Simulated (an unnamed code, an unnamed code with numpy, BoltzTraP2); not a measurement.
# WS2 (Tungstenite): Seebeck coefficient, 300 K against p-type doping, fitted and tested on a withheld row

System: WS2 (Tungstenite), 1 W and 2 S in the cell, space group R3m. Cell as run: a = 6.234, b = 6.234, c = 6.234 Å, angles 29.1, 29.1, 29.1°, 3 atoms. From the study “Carriers in WS2 (Tungstenite)”.

Method: DFT PBEsol+D4, scalar-relativistic, plane waves, PAW (unnamed code). Settings shared by all rows: cutoff 420 eV. Semilocal functionals usually give gaps that are too small, and light masses that are too light along with them. Spin–orbit coupling is left out, which can shift and split bands of the heavier elements.

Boltzmann transport in rigid bands with a constant relaxation time, without phonon drag. Mean of the diagonal.

Computed values, one withheld:

| p-type doping (cm⁻³) | Seebeck coefficient, 300 K (μV/K) |
| --- | --- |
| 1.000e17 | 629.0 |
| 1.000e18 | 431.2 |
| 3.000e18 | ? |
| 1.000e19 | 238.5 |
| 3.000e19 | 155.4 |
| 1.000e20 | 83.3 |
| 3.000e20 | 42.6 |
| 1.000e21 | 20.3 |

**Question.** Choose a law, fit it, and give the withheld Seebeck coefficient, 300 K (p-type doping = 3.000e18 cm⁻³).

**Law.** For a non-degenerate semiconductor the Seebeck coefficient moves by (k/e) ln 10 = 198 μV/K for each decade of carriers, a straight line in log10 n. Only rows with |S| over 200 μV/K (a picked bound, near the onset of degeneracy) and past any maximum of |S| are used. In symbols, S = c0 + c1 log10 n, with Seebeck coefficient, 300 K in μV/K.

**Fit.** Least squares on 3 rows: the means are 18 for log10 n and 432.9 for the value; the sums about the means are Sxx = 2 and Sxy = -390.5. So c1 = Sxy/Sxx = -195.25 and c0 = 432.9 − c1 × 18 = 3947.4.

| p-type doping (cm⁻³) | log10 n | computed | fit | computed − fit |
| --- | --- | --- | --- | --- |
| 1.000e17 | 17 | 629.0 | 628.15 | 0.85 |
| 1.000e18 | 18 | 431.2 | 432.90 | -1.70 |
| 1.000e19 | 19 | 238.5 | 237.65 | 0.85 |

The slope is -195 μV/K a decade, 98 % of the non-degenerate 198.

**Prediction.** At p-type doping = 3.000e18 cm⁻³, log10 n = 18.477, so the law predicts 339.77 μV/K. The computed value is 337.8 μV/K, 1.97 below the prediction (0.6 % of it). The row lies between fitted rows, so this is an interpolation.

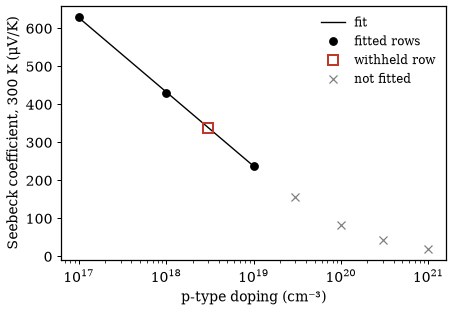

The rows, the fitted law and the withheld row.

Wall times in the study that this comes from, which may hold more runs than are used here (unnamed code, PBEsol+D4, WS2, 3 atoms, cutoff 420 eV), all on 2 threads of AMD EPYC 9R45 (Zen 5), shared host:

| run | k-mesh | dense mesh | runs | wall time |
| --- | --- | --- | --- | --- |
| SCF | 6×6×6 | – | 1 | 0.6 s |
| cell relaxation | 12×12×12 | – | 2 | 7.4 to 20 s each |
| SCF, dense-mesh levels and bands, from a saved state | 12×12×12 | 18×18×18 | 1 | 8.3 s |
| SCF and states at listed k-points, from a saved state | 12×12×12 | – | 3 | 2.8 to 4.2 s each |

[Hosts, paths, dates, database ids (printed as entryN), source tags and the programs' standing remarks are cut or masked in the printed files.]
